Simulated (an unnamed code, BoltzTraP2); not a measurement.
# Strain and the band edges of NaYS2

Wanted: volume and shear deformation potentials of NaYS2, with elastic constants from the same runs.

Main program and level: unnamed code; DFT LDA, scalar-relativistic, plane waves, PAW.

**1. Starting point**

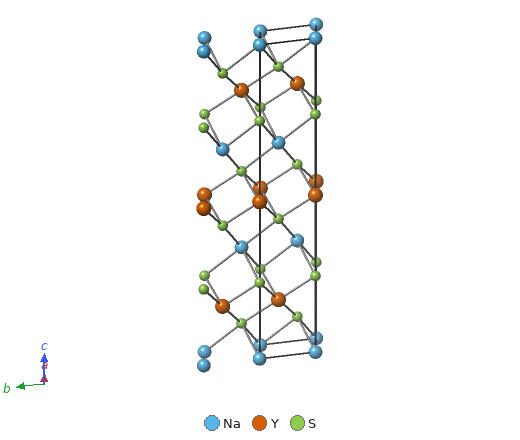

Start, viewed from a free direction; sodium blue, yttrium orange, sulfur green. 1×2×1 cells are drawn. This picture shows the conventional cell, with its axes. Bonds to atoms that aren't drawn are left out. Some periodic images of atoms are drawn too.

**2. The cell as tabulated**

The cell keeps its given size, so that the results do not carry the functional's error in volume. The ions relax in it.

input.yaml reads:

```yaml
crystal:
  lattice:
    - [1.9802, 1.143269, 6.622333]
    - [-1.9802, 1.143269, 6.622333]
    - [0.0, -2.286538, 6.622333]
  atoms:
    - { symbol: Na, position: [1.0, 0.0, 0.0] }
    - { symbol: "Y", position: [0.5, 0.5, 0.5] }
    - { symbol: S, position: [0.2426, 0.2426, 0.2426] }
    - { symbol: S, position: [0.7574, 0.7574, 0.7574] }
kpoints:
  mp_grid: { grid: [9, 9, 9] }
hamiltonian:
  xc: lda
scf:
  occupations: { method: gaussian, width: 0.02 }
output:
  forces: true
  stress: true
  eigenvalues: true
  populations: true
  write_density: true
  write_potential: true
  elf: true
  volumetric_format: npy
relax:
  adjacent_minimum: "off"
  f_tol: 0.001
  max_steps: 60
```

The run is started by

```sh
dft run input.yaml --threads 2 --pin off --max-ram 5120MiB --backend cpu --events-out ev --progress --plain --runs-dir out
```

Numbers of over 12 decimals in the logs are rounded to 6 here.

The program printed:

```text
[...]
atoms:
    - { symbol: Na, position: [1.0, -5.551115123125783e-17, 0.0] }
    - { symbol: Y, position: [0.5, 0.5, 0.5] }
    - { symbol: S, position: [0.241509, 0.241509, 0.241509] }
    - { symbol: S, position: [0.758491, 0.758491, 0.758491] }
--- Löwdin populations: 4 sites ---
  site symbol       q [e]
     0     Na      8.3410
     1      Y     10.3544
     2      S      6.5991
     3      S      6.5991
  spilling = 0.003322 (of n_electrons = 32.000000)
[key lines of the parts left out:]
SCF converged after 4 iterations
Free energy (F): -6958.869224 eV
Fermi energy:    6.528824 eV
P = ⅓ Tr σ = -2.6772 GPa (-26.772 kbar)
```

It took 17 s on 2 threads of Arm Neoverse V2, shared host; peak memory 0.44 GiB.

Step by step:

```csv
step,energy less that of the first step (eV),largest force component (eV/Å)
1,0.0000,0.1772
2,0.0017,0.2142
3,-0.0038,0.0046
4,-0.0038,0.0000
```

Relaxation step 2 was tried and not accepted.

Forces are held to the 12 operations that the run works with; a distortion that breaks them can't arise in this run.

The atoms that moved most (Å):

```csv
atom,dx,dy,dz,length
S3,0.000,0.000,-0.022,0.022
S4,0.000,0.000,0.022,0.022
```

The relaxed structure:

```xyz
4
Lattice="1.9802 1.1433 6.6223 -1.9802 1.1433 6.6223 0.0000 -2.2865 6.6223" Properties=species:S:1:pos:R:3 pbc="T T T"
Na    1.9802    1.1433    6.6223
Y     0.0000    0.0000    9.9335
S     0.0000    0.0000    4.7981
S     0.0000    0.0000   15.0689
```

This step gave:

| Property | Result |
| --- | --- |
| free energy | -6958.8692 eV |
| pressure | -2.677 GPa |
| energy per atom | -1739.7173 eV |
| volume per atom | 22.49 Å³ |
| VBM k | 0, 0, 0 |
| CBM k | 0.1111, -0.4444, -0.4444 |
| gap on the ground-state mesh | 2.176 eV |
| direct gap on the ground-state mesh | 2.997 eV |

The relaxation ends 1.0 meV an atom lower, with a largest force component of 3.6e-5 eV/Å.

**3. Effective masses**

The curvature is taken from levels at small steps around each extremum, in 13 directions and at two step lengths.

input.yaml reads:

```yaml
crystal:
  lattice:
    - [1.9801999974, 1.1432690015, 6.622333]
    - [-1.9801999974, 1.1432690015, 6.622333]
    - [0.0, -2.286538003, 6.622333]
  atoms:
    - { symbol: Na, position: [1.0, 0.0, 0.0] }
    - { symbol: "Y", position: [0.5, 0.5, 0.5] }
    - { symbol: S, position: [0.2415094488, 0.2415094488, 0.2415094488] }
    - { symbol: S, position: [0.7584905512, 0.7584905512, 0.7584905512] }
kpoints:
  mp_grid: { grid: [9, 9, 9] }
hamiltonian:
  xc: lda
scf:
  occupations: { method: gaussian, width: 0.01 }
  n_extra_bands: 10
output:
  eigenvalues: true
  eigenstates:
    kpoints:
      - [3.465e-06, -0.499998018, -0.499998018]
      - [0.002524734, -0.502519287, -0.499998018]
      - [0.00145912, -0.498542363, -0.502909329]
      - [0.008435281, -0.491566202, -0.491566202]
      - [0.002815575, -0.500751521, -0.502056626]
      - [0.000756967, -0.502810128, -0.497939411]
      - [0.007748466, -0.49581863, -0.494035824]
      - [-0.004175923, -0.507743019, -0.505960213]
      [... 98 more points cut here ...]
checkpoint:
  read: start.run
  write: ck
  compress: false
  write_wavefunctions: false
  write_every: 100000
```

The program printed:

```text
Warning: checkpoint.read: basis.fft_grid_basis: the saved state records [[1, -1, 0], [0, 1, 0], [0, -1, 1]]; without it this run's FFT boxes would lie on [[1, 0, -1], [0, 1, -1], [0, 0, 1]]; this run lays them on the saved basis, on which the saved density and orbitals are stored
[...]
Crystal: 4 atoms, lattice volume = 89.954 Å³
Basis set: ecut = 420 eV, 1763 PW (Γ), FFT grids on a1−a2, a2, −a2+a3
[...]
--- Band table (eV; the first three rows and the last of 85) ---
  k-point 0: bands = [... 12 lower, 3.7667, 5.2763, 5.4408, 5.4408, 8.8061, 8.8061, 9.2745, 9.3292, ... 6 higher]
  k-point 1: bands = [... 12 lower, 3.8062, 4.8831, 5.2833, 5.3355, 8.7268, 9.0692, 9.3581, 9.8453, ... 6 higher]
  k-point 2: bands = [... 12 lower, 3.8624, 3.8832, 4.9866, 5.1960, 8.4824, 9.6280, 9.6396, 10.3556, ... 6 higher]
  k-point 84: bands = [... 12 lower, 3.8594, 4.4824, 4.8638, 5.1843, 8.6579, 9.0937, 9.3704, 10.2904, ... 6 higher]
[key lines of the parts left out:]
SCF converged after 3 iterations
Free energy (F): -6958.869224 eV
Fermi energy:    6.528900 eV
```

It took 8.3 s on 2 threads; peak memory 0.43 GiB.

This step gave:

```yaml
gap: 2.147 eV
least_direct_gap_at_the_extrema: 2.974 eV
```

Principal masses from central differences at 0.008 and 0.03 1/Å; none where several bands meet, where no mass tensor could be fitted or where the gap at the point is too small for a parabola. Band extrema:

```csv
band,point,k1,k2,k3,valleys in the zone,degeneracy,E - E_VBM (eV),direct gap there (eV),m1 (m_e),m2 (m_e),m3 (m_e),DOS mass of one valley (m_e),conductivity mass (m_e),non-parabolicity (1/eV)
conduction,F,0,-0.5,-0.5,3,1,2.147,2.974,0.335,0.481,2,0.686,0.539,-
valence,Γ,0,0,0,1,2,0,3.365,-,-,-,-,-,-
```

The refined gap is 2.147 eV, 29 meV under the value on the ground-state mesh, which misses an extremum.

**4. Strained cell: uniform, +0.5 %**

Uniform scaling of the cell gives the volume potentials and the stiffness against it.

The cell differs from the one that the last finished run ended in (a 7.006 → 7.041 Å, b 7.006 → 7.041 Å, c 7.006 → 7.041 Å).

input.yaml reads:

```yaml
crystal:
  lattice:
    - [1.9901009973, 1.1489853465, 6.655444665]
    - [-1.9901009973, 1.1489853465, 6.655444665]
    - [0.0, -2.2979706931, 6.655444665]
  atoms:
    - { symbol: Na, position: [1.0, 0.0, 0.0] }
    - { symbol: "Y", position: [0.5, 0.5, 0.5] }
    - { symbol: S, position: [0.2415094488, 0.2415094488, 0.2415094488] }
    - { symbol: S, position: [0.7584905512, 0.7584905512, 0.7584905512] }
kpoints:
  mp_grid: { grid: [6, 6, 6] }
hamiltonian:
  xc: lda
scf:
  occupations: { method: gaussian, width: 0.01 }
  n_extra_bands: 8
output:
  forces: true
  stress: true
  eigenvalues: true
  eigenstates:
    kpoints:
      - [-3.465e-06, 0.5, 0.5]
      - [0.5, -3.465e-06, 0.5]
      - [0.5, 0.5, -3.465e-06]
      - [0.0, 0.0, 0.0]
  write_potential: true
  volumetric_format: npy
relax:
  adjacent_minimum: "off"
  f_tol: 0.002
  max_steps: 30
```

The program printed:

```text
[...]
Crystal: 4 atoms, lattice volume = 91.310 Å³
Basis set: ecut = 420 eV, 1799 PW (Γ), FFT grids on a1−a2, a2, −a2+a3
Bands: 24, of which v1, the nominal top of the filled ones, is band 16 counted from 1 (15 counted from 0)
Symmetry: 12 space group operations
[...]
k-points: 32 of 216
[...]
--- Relaxed structure (4 steps of the walk, 3 accepted, 0 SCFs on fresh bases) ---
  F+E_penalty+E_count = -6958.84216933 eV   max|allowed force component| = 5.768e-4 eV/Å
  atoms:
    - { symbol: Na, position: [1.0, 1.1102230246251565e-16, 0.0] }
    - { symbol: Y, position: [0.500000, 0.500000, 0.5] }
    - { symbol: S, position: [0.240928, 0.240928, 0.240928] }
    - { symbol: S, position: [0.759072, 0.759072, 0.759072] }
[key lines of the parts left out:]
SCF converged after 3 iterations
Free energy (F): -6958.842169 eV
Fermi energy:    6.379778 eV
P = ⅓ Tr σ = -3.2719 GPa (-32.719 kbar)
```

The job ended after 7.4 s (2 threads; peak memory 0.37 GiB; 14 s of CPU time).

The steps of the relaxation:

```csv
step,energy less that of the first step (eV),largest force component (eV/Å)
1,0.0000,0.0920
2,0.0003,0.1032
3,-0.0011,0.0006
4,-0.0011,0.0006
```

Relaxation step 2 was tried and not accepted.

Forces are held to the 12 operations that the run works with; a distortion that breaks them can't arise in this run.

The atoms that moved most (Å):

```csv
atom,dx,dy,dz,length
S4,0.000,0.000,0.012,0.012
S3,0.000,0.000,-0.012,0.012
```

Final coordinates:

```
Na Y S
1.0
     1.99010    1.14899    6.65544
    -1.99010    1.14899    6.65544
     0.00000   -2.29797    6.65544
Na Y S
1 1 2
Cartesian
  1.9901 1.1490 6.6554
  0.0000 0.0000 9.9832
  0.0000 0.0000 4.8105
  0.0000 0.0000 15.1559
```

From the run's Fermi level; bands 1 to 16 are filled. Levels at the listed points:

```csv
k1,k2,k3,band 14 (eV),band 15 (eV),band 16 (eV),band 17 (eV),band 18 (eV),band 19 (eV)
0,0.5,0.5,-2.339,-1.932,-1.915,1.094,3.86,3.951
0.5,0,0.5,-2.339,-1.932,-1.915,1.094,3.86,3.951
0.5,0.5,0,-2.339,-1.932,-1.915,1.094,3.86,3.951
0,0,0,-1.254,-1.094,-1.094,2.268,2.268,2.688
```

The pressure is -3.27 GPa.

**5. Strained cell: uniform, -0.5 %**

The same strain reversed: the difference of the two runs gives the linear term.

The cell differs from the one that the last finished run ended in (a 7.041 → 6.971 Å, b 7.041 → 6.971 Å, c 7.041 → 6.971 Å).

Changes to input.yaml since step 4:

```diff
@@ -2,5 +2,5 @@
   lattice:
-    - [1.9901009973, 1.1489853465, 6.655444665]
-    - [-1.9901009973, 1.1489853465, 6.655444665]
-    - [0.0, -2.2979706931, 6.655444665]
+    - [1.9702989974, 1.1375526565, 6.589221335]
+    - [-1.9702989974, 1.1375526565, 6.589221335]
+    - [0.0, -2.275105313, 6.589221335]
   atoms:
```

The program printed:

```text
[...]
Crystal: 4 atoms, lattice volume = 88.611 Å³
Basis set: ecut = 420 eV, 1751 PW (Γ), FFT grids on a1−a2, a2, −a2+a3
Bands: 24, of which v1, the nominal top of the filled ones, is band 16 counted from 1 (15 counted from 0)
Symmetry: 12 space group operations
[...]
k-points: 32 of 216
[...]
--- Relaxed structure (4 steps of the walk, 3 accepted, 0 SCFs on fresh bases) ---
  F+E_penalty+E_count = -6958.88695422 eV   max|allowed force component| = 1.248e-3 eV/Å
  atoms:
    - { symbol: Na, position: [1.0, 0.0, -5.551115123125783e-17] }
    - { symbol: Y, position: [0.5, 0.5, 0.5] }
    - { symbol: S, position: [0.242067, 0.242067, 0.242067] }
    - { symbol: S, position: [0.757933, 0.757933, 0.757933] }
[key lines of the parts left out:]
SCF converged after 3 iterations
Free energy (F): -6958.886954 eV
Fermi energy:    6.653261 eV
P = ⅓ Tr σ = -2.0044 GPa (-20.044 kbar)
```

Run time: 7.2 s. Hardware: 2 threads; peak memory 0.37 GiB.

Relaxation path:

```csv
step,energy less that of the first step (eV),largest force component (eV/Å)
1,0.0000,0.0947
2,0.0003,0.1057
3,-0.0011,0.0012
4,-0.0011,0.0012
```

Relaxation step 2 was tried and not accepted.

Forces are held to the 12 operations that the run works with; a distortion that breaks them can't arise in this run.

The atoms that moved most (Å):

```csv
atom,dx,dy,dz,length
S4,0.000,0.000,-0.011,0.011
S3,0.000,0.000,0.011,0.011
```

Final coordinates:

```xyz
4
Lattice="1.9703 1.1376 6.5892 -1.9703 1.1376 6.5892 0.0000 -2.2751 6.5892" Properties=species:S:1:pos:R:3 pbc="T T T"
Na    1.9703    1.1376    6.5892
Y     0.0000    0.0000    9.8838
S     0.0000    0.0000    4.7851
S     0.0000    0.0000   14.9826
```

From the run's Fermi level; bands 1 to 16 are filled. Levels at the listed points:

```csv
k1,k2,k3,band 14 (eV),band 15 (eV),band 16 (eV),band 17 (eV),band 18 (eV),band 19 (eV)
0,0.5,0.5,-2.364,-1.932,-1.886,1.052,4.037,4.053
0.5,0,0.5,-2.364,-1.932,-1.886,1.052,4.037,4.053
0.5,0.5,0,-2.364,-1.932,-1.886,1.052,4.037,4.053
0,0,0,-1.22,-1.052,-1.052,2.313,2.313,2.772
```

The pressure is -2.00 GPa.

**6. Strained cell: along x, +0.5 %**

A stretch along x gives the potentials and stresses for that axis.

Changes to input.yaml since step 5:

```diff
@@ -2,5 +2,5 @@
   lattice:
-    - [1.9702989974, 1.1375526565, 6.589221335]
-    - [-1.9702989974, 1.1375526565, 6.589221335]
-    - [0.0, -2.275105313, 6.589221335]
+    - [1.9901009973, 1.1432690015, 6.622333]
+    - [-1.9901009973, 1.1432690015, 6.622333]
+    - [0.0, -2.286538003, 6.622333]
   atoms:
```

The program printed:

```text
[...]
Crystal: 4 atoms, lattice volume = 90.404 Å³
Basis set: ecut = 420 eV, 1775 PW (Γ), FFT grids on a1−a2, a2, −a2+a3
Bands: 24, of which v1, the nominal top of the filled ones, is band 16 counted from 1 (15 counted from 0)
Symmetry: 4 space group operations
[...]
k-points: 68 of 216
[...]
--- Relaxed structure (4 steps of the walk, 3 accepted, 0 SCFs on fresh bases) ---
  F+E_penalty+E_count = -6958.85881705 eV   max|allowed force component| = 1.543e-3 eV/Å
  atoms:
    - { symbol: Na, position: [1.0, -5.551115123125783e-17, 0.0] }
    - { symbol: Y, position: [0.5, 0.5, 0.5] }
    - { symbol: S, position: [0.241069, 0.241069, 0.241886] }
    - { symbol: S, position: [0.758931, 0.758931, 0.758114] }
[key lines of the parts left out:]
SCF converged after 2 iterations
Free energy (F): -6958.858817 eV
Fermi energy:    6.473161 eV
P = ⅓ Tr σ = -2.8998 GPa (-28.998 kbar)
```

The job ended after 14 s (2 threads; peak memory 0.42 GiB; 28 s of CPU time).

Hardly anything moved in the relaxation; the energy changed by under 0.2 meV an atom.

From the run's Fermi level; bands 1 to 16 are filled. Levels at the listed points:

```csv
k1,k2,k3,band 14 (eV),band 15 (eV),band 16 (eV),band 17 (eV),band 18 (eV),band 19 (eV)
0,0.5,0.5,-2.338,-1.935,-1.906,1.077,3.896,3.984
0.5,0,0.5,-2.338,-1.935,-1.906,1.077,3.896,3.984
0.5,0.5,0,-2.35,-1.932,-1.922,1.082,3.916,3.97
0,0,0,-1.239,-1.097,-1.077,2.257,2.292,2.755
```

**7. Strained cell: along x, -0.5 %**

The opposite sign, so that central differences cancel the even orders.

Changes to input.yaml since step 6:

```diff
@@ -2,4 +2,4 @@
   lattice:
-    - [1.9901009973, 1.1432690015, 6.622333]
-    - [-1.9901009973, 1.1432690015, 6.622333]
+    - [1.9702989974, 1.1432690015, 6.622333]
+    - [-1.9702989974, 1.1432690015, 6.622333]
     - [0.0, -2.286538003, 6.622333]
```

The program printed:

```text
[...]
Crystal: 4 atoms, lattice volume = 89.504 Å³
Basis set: ecut = 420 eV, 1763 PW (Γ), FFT grids on a1−a2, a2, −a2+a3
Bands: 24, of which v1, the nominal top of the filled ones, is band 16 counted from 1 (15 counted from 0)
Symmetry: 4 space group operations
[...]
k-points: 68 of 216
[...]
--- Relaxed structure (4 steps of the walk, 3 accepted, 0 SCFs on fresh bases) ---
  F+E_penalty+E_count = -6958.87442527 eV   max|allowed force component| = 1.978e-3 eV/Å
  atoms:
    - { symbol: Na, position: [1.0, -5.551115123125783e-17, 0.0] }
    - { symbol: Y, position: [0.5, 0.5, 0.5] }
    - { symbol: S, position: [0.241929, 0.241929, 0.241132] }
    - { symbol: S, position: [0.758071, 0.758071, 0.758868] }
[key lines of the parts left out:]
SCF converged after 2 iterations
Free energy (F): -6958.874425 eV
Fermi energy:    6.564802 eV
P = ⅓ Tr σ = -2.4197 GPa (-24.197 kbar)
```

Elapsed: 14 s, on 2 threads; peak memory 0.42 GiB.

No atom moved by 0.005 Å in the relaxation.

From the run's Fermi level; bands 1 to 16 are filled. Levels at the listed points:

```csv
k1,k2,k3,band 14 (eV),band 15 (eV),band 16 (eV),band 17 (eV),band 18 (eV),band 19 (eV)
0,0.5,0.5,-2.372,-1.938,-1.902,1.061,3.997,3.999
0.5,0,0.5,-2.372,-1.938,-1.902,1.061,3.997,3.999
0.5,0.5,0,-2.361,-1.95,-1.875,1.056,3.989,4.011
0,0,0,-1.245,-1.076,-1.056,2.28,2.317,2.745
```

(Continued in part 2 of 2.)

[Launcher and loader lines and one remark on files are left out of these logs.]

[Logs are printed without paths, hosts, clocks, repeated set-up lines and the standing remarks that a program may print on its own settings, such as how far it seeks lower states.]

[Hosts, paths, dates, database ids (printed as entryN), source tags and the programs' standing remarks are cut or masked in the printed files.]
